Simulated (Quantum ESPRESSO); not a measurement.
## Collinear magnetic orders of PrZn with Quantum ESPRESSO

Wanted: the moments of PrZn and the energy of each order that was tried.

Calculated with Quantum ESPRESSO 7.5; PBE with U = 7.5 eV on Pr f (atomic projectors); plane waves with SSSP 1.3 efficiency PBE potentials, no spin-orbit coupling.

## (1) Set-up

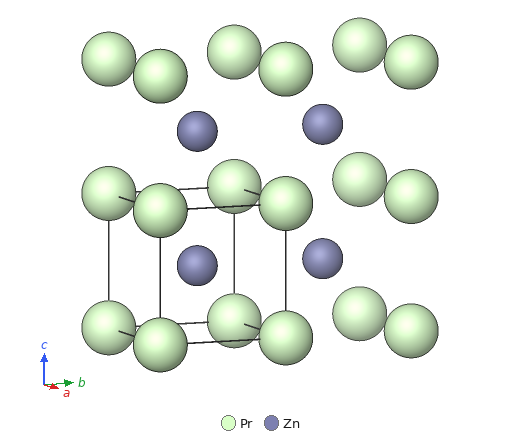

The cell as given, slightly off an axis (praseodymium light green, zinc blue). 1×2×2 cells are drawn. Some periodic images of atoms are drawn too.

The cell comes from the Crystallography Open Database.

## (2) Start 1: ferro +

The signs are those of the starting moments on the seeded atoms, the atoms that are given a moment.

pw.in reads:

```
&CONTROL
  calculation = 'scf'
  prefix = 'pwscf'
  outdir = './tmp'
  pseudo_dir = './pseudo'
  disk_io = 'nowf'
/
&SYSTEM
  ibrav = 0
  celldm(1) = 8
  nat = 2
  ntyp = 2
  ecutwfc = 50
  ecutrho = 400
  nbnd = 25
  occupations = 'smearing'
  smearing = 'fd'
  degauss = 0.00367493
  nspin = 2
  starting_magnetization(1) = 0.1538
  starting_magnetization(2) = 0
/
&ELECTRONS
  conv_thr = 4d-09
  electron_maxstep = 150
  mixing_beta = 0.3
/
ATOMIC_SPECIES
Pr    140.9077 Pr.paw.z_13.atompaw.wentzcovitch.v1.2.upf
Zn     65.3800 Zn_pbe_v1.uspp.F.UPF
CELL_PARAMETERS alat
   0.8721086065148    0.0000000000000    0.0000000000000
   0.0000000000000    0.8721086065148    0.0000000000000
   0.0000000000000    0.0000000000000    0.8721086065148
ATOMIC_POSITIONS crystal
Pr      0.0000000000    0.0000000000    0.0000000000
Zn      0.5000000000    0.5000000000    0.5000000000
K_POINTS automatic
8 8 8 0 0 0
HUBBARD {atomic}
U Pr-4f 7.5000
```

The run is started by

```bash
OMP_NUM_THREADS=1 mpirun -n 2 pw.x -nk 2 -in pw.in > pw.out
```

The program printed:

```text
Program PWSCF v.7.5 starts

     file Pr.paw.z_13.atompaw.wentzcovitch.v1.2.upf: wavefunction(s)  6S 0P 5D 0D 0F renormalized
     Message from routine setup:
     using ibrav=0 with symmetry is DISCOURAGED, use correct ibrav instead

     K-points division:     npool     =       2
     Subspace diagonalization in iterative solution of the eigenvalue problem:

     G-vector sticks info
     --------------------
     sticks:   dense  smooth     PW     G-vecs:    dense   smooth      PW
     Sum        1565     777    241                45961    16279    2777

     Using Slab Decomposition

     bravais-lattice index     =            0
     lattice parameter (alat)  =       8.0000  a.u.
     unit-cell volume          =     339.6109 (a.u.)^3
     number of atoms/cell      =            2
     number of atomic types    =            2
     number of electrons       =        33.00
     number of Kohn-Sham states=           25
     kinetic-energy cutoff     =      50.0000  Ry
     charge density cutoff     =     400.0000  Ry
     scf convergence threshold =      4.0E-09
     mixing beta               =       0.3000
     number of iterations used =            8  plain     mixing
     Exchange-correlation= SLA  PW   PBE  PBE
                           (   1   4   3   4   0   0   0)
     Hubbard projectors: atomic
     Hubbard parameters of DFT+U (Dudarev formulation) in eV:
     U(Pr-4f) =  7.5000

     Internal variables: lda_plus_u =T, lda_plus_u_kind = 0

     Internal variables: orbital_resolved =F, hub_pot_fix =F, apply_U = F

     celldm(1)=   8.000000  celldm(2)=   0.000000  celldm(3)=   0.000000
     celldm(4)=   0.000000  celldm(5)=   0.000000  celldm(6)=   0.000000

     crystal axes: (cart. coord. in units of alat)
               a(1) = (   0.872109   0.000000   0.000000 )
               a(2) = (   0.000000   0.872109   0.000000 )
               a(3) = (   0.000000   0.000000   0.872109 )

     reciprocal axes: (cart. coord. in units 2 pi/alat)
               b(1) = (  1.146646  0.000000  0.000000 )
               b(2) = (  0.000000  1.146646  0.000000 )
               b(3) = (  0.000000  0.000000  1.146646 )

     PseudoPot. # 1 for Pr read from file:
     Pr.paw.z_13.atompaw.wentzcovitch.v1.2.upf
     Pseudo is Projector augmented-wave + core cor, Zval = 13.0
     Generated using ATOMPAW code
     Shape of augmentation charge: BESSEL
     Using radial grid of 1103 points,  8 beta functions with:
                l(1) =   0
                l(2) =   0
                l(3) =   1
                l(4) =   1
                l(5) =   2
                l(6) =   2
                l(7) =   3
                l(8) =   3
     Q(r) pseudized with 0 coefficients

     PseudoPot. # 2 for Zn read from file:
     Zn_pbe_v1.uspp.F.UPF
     Pseudo is Ultrasoft, Zval = 20.0
     Generated by new atomic code, or converted to UPF format
     Using radial grid of  943 points,  6 beta functions with:
                l(1) =   0
                l(2) =   0
                l(3) =   1
                l(4) =   1
                l(5) =   2
                l(6) =   2
     Q(r) pseudized with  8 coefficients,  rinner =    1.100   1.100   1.100
                                                       1.100   1.100

     atomic species   valence    mass     pseudopotential
     Pr               13.00   140.90770     Pr( 1.00)
     Zn               20.00    65.38000     Zn( 1.00)

     Starting magnetic structure
     atomic species   magnetization
     Pr              0.154
     Zn              0.000

     48 Sym. Ops., with inversion, found

   Cartesian axes

     site n.     atom                  positions (alat units)
         1        Pr     tau(   1) = (   0.0000000   0.0000000   0.0000000  )
         2        Zn     tau(   2) = (   0.4360543   0.4360543   0.4360543  )

     number of k points=    35  Fermi-Dirac smearing, width (Ry)=  0.0037
                       cart. coord. in units 2pi/alat
        k(    1) = (   0.0000000   0.0000000   0.0000000), wk =   0.0019531
        k(    2) = (   0.0000000   0.0000000   0.1433308), wk =   0.0117188
        k(    3) = (   0.0000000   0.0000000   0.2866615), wk =   0.0117188
        k(    4) = (   0.0000000   0.0000000   0.4299923), wk =   0.0117188
        k(    5) = (   0.0000000   0.0000000  -0.5733231), wk =   0.0058594
        [... 30 further k-points ...]

     Dense  grid:    45961 G-vectors     FFT dimensions: (  45,  45,  45)

     Smooth grid:    16279 G-vectors     FFT dimensions: (  32,  32,  32)

     Generating pointlists ...
     new r_m :   0.3115 (alat units)  2.4924 (a.u.) for type    1
     new r_m :   0.3115 (alat units)  2.4924 (a.u.) for type    2

     Initial potential from superposition of free atoms

     starting charge      32.9924, renormalised to      33.0000

     STARTING HUBBARD OCCUPATIONS:

     =================== HUBBARD OCCUPATIONS ===================
     ------------------------ ATOM    1 ------------------------
     Tr[ns(  1)] (up, down, total) =   2.00000  0.00000  2.00000
     Atomic magnetic moment for atom   1 =   2.00000
     [... lines left out ...]
     Number of occupied Hubbard levels =    2.0000

     Atomic wfc used for Hubbard projectors are NOT orthogonalized

     Starting wfcs are   45 randomized atomic wfcs
     Checking if some PAW data can be deallocated...

     Self-consistent Calculation

     iteration #  1     ecut=    50.00 Ry     beta= 0.30
     Davidson diagonalization with overlap
     ethr =  1.00E-02,  avg # of iterations =  1.8

     =================== HUBBARD OCCUPATIONS ===================
     ------------------------ ATOM    1 ------------------------
     Tr[ns(  1)] (up, down, total) =   0.77187  0.02696  0.79883
     Atomic magnetic moment for atom   1 =   0.74491
     [... lines left out ...]
     Number of occupied Hubbard levels =    0.7988

     total energy              =    -969.20466032 Ry
     estimated scf accuracy    <       0.69151174 Ry

     total magnetization       =     1.20 Bohr mag/cell
     absolute magnetization    =     1.21 Bohr mag/cell

     iteration #  2     ecut=    50.00 Ry     beta= 0.30
     Davidson diagonalization with overlap
     ethr =  2.10E-03,  avg # of iterations =  3.2

     total energy              =    -969.16459136 Ry
     estimated scf accuracy    <       6.50296706 Ry

     total magnetization       =     4.94 Bohr mag/cell
     absolute magnetization    =     4.97 Bohr mag/cell

     iteration #  3     ecut=    50.00 Ry     beta= 0.30
     Davidson diagonalization with overlap
     ethr =  2.10E-03,  avg # of iterations =  1.5

     total energy              =    -969.51333780 Ry
     estimated scf accuracy    <       0.08424356 Ry

     total magnetization       =     2.24 Bohr mag/cell
     absolute magnetization    =     2.24 Bohr mag/cell

     [... further iterations left out ...]

     iteration # 20     ecut=    50.00 Ry     beta= 0.30
     Davidson diagonalization with overlap
     ethr =  4.22E-10,  avg # of iterations =  4.5

     total energy              =    -969.64014595 Ry
     estimated scf accuracy    <       0.00000014 Ry

     total magnetization       =     2.88 Bohr mag/cell
     absolute magnetization    =     2.88 Bohr mag/cell

     iteration # 21     ecut=    50.00 Ry     beta= 0.30
     Davidson diagonalization with overlap
     ethr =  4.14E-10,  avg # of iterations =  2.5

     total energy              =    -969.64014604 Ry
     estimated scf accuracy    <       0.00000004 Ry

     total magnetization       =     2.88 Bohr mag/cell
     absolute magnetization    =     2.88 Bohr mag/cell

     iteration # 22     ecut=    50.00 Ry     beta= 0.30
     Davidson diagonalization with overlap
     ethr =  1.29E-10,  avg # of iterations =  3.9

     total energy              =    -969.64014609 Ry
     estimated scf accuracy    <          7.3E-09 Ry

     total magnetization       =     2.88 Bohr mag/cell
     absolute magnetization    =     2.88 Bohr mag/cell

     iteration # 23     ecut=    50.00 Ry     beta= 0.30
     Davidson diagonalization with overlap
     ethr =  2.20E-11,  avg # of iterations =  4.1

     Magnetic moment per site  (integrated on atomic sphere of radius R)
     atom   1 (R=0.312)  charge= 10.7237  magn=  2.5140
     atom   2 (R=0.312)  charge= 19.5458  magn=  0.0623

     End of self-consistent calculation

     =================== HUBBARD OCCUPATIONS ===================
     ------------------------ ATOM    1 ------------------------
     Tr[ns(  1)] (up, down, total) =   2.45142  0.01559  2.46700
     Atomic magnetic moment for atom   1 =   2.43583
     [... lines left out ...]
     Number of occupied Hubbard levels =    2.4670

     [... lines left out ...]
     the Fermi energy is    11.9519 ev

!    total energy              =    -969.64014610 Ry
     estimated scf accuracy    <          4.8E-10 Ry
     smearing contrib. (-TS)   =      -0.00715067 Ry
     internal energy E=F+TS    =    -969.63299543 Ry

     The total energy is F=E-TS. E is the sum of the following terms:
     one-electron contribution =    -442.98687633 Ry
     hartree contribution      =     238.16300303 Ry
     xc contribution           =     -54.37650787 Ry
     ewald contribution        =    -291.16628294 Ry
     Hubbard energy            =       0.26910005 Ry
     one-center paw contrib.   =    -419.53543137 Ry

     total magnetization       =     2.88 Bohr mag/cell
     absolute magnetization    =     2.88 Bohr mag/cell

     convergence has been achieved in  23 iterations

=------------------------------------------------------------------------------=
   JOB DONE.
=------------------------------------------------------------------------------=
```

Wall time 79 s (2 MPI ranks of Arm Neoverse V2, shared host); peak memory 0.63 GiB.

Spin moment in the atom's sphere by atom:

```
atom  spin moment in the atom's sphere (μB)
 Pr1                                   2.51
 Zn2                                   0.06
```

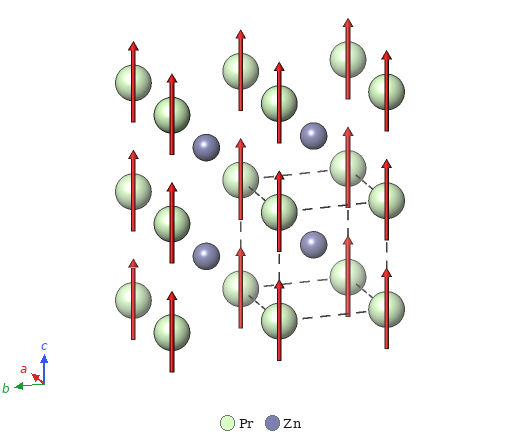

Spin moment in the atom's sphere as arrows, the longest 2.51 μB. Up and down stand for the sign. Arrows give size and sign along the axis of quantisation, drawn up and down the page. 1×2×2 cells are drawn. Some periodic images of atoms are drawn too.

Read from the output:

- smearing term TS: 0.09729 eV
- magnetization: 2.878 μB
- absolute magnetization: 2.879 μB
- final state: ferromagnetic

[end of part 1 of 2]

[Logs and program files are shortened in this print: banners, set-up blocks, solver, clock and traceback lines can be left out without a mark of their own.]

[Logs are printed without paths, hosts, clocks, repeated set-up lines and the standing remarks that a program may print on its own settings, such as how far it seeks lower states.]

[Hosts, paths, dates, database ids (printed as entryN), source tags and the programs' standing remarks are cut or masked in the printed files.]

[Where a cell is said to come from a database of computed structures, the database is the Materials Project.]
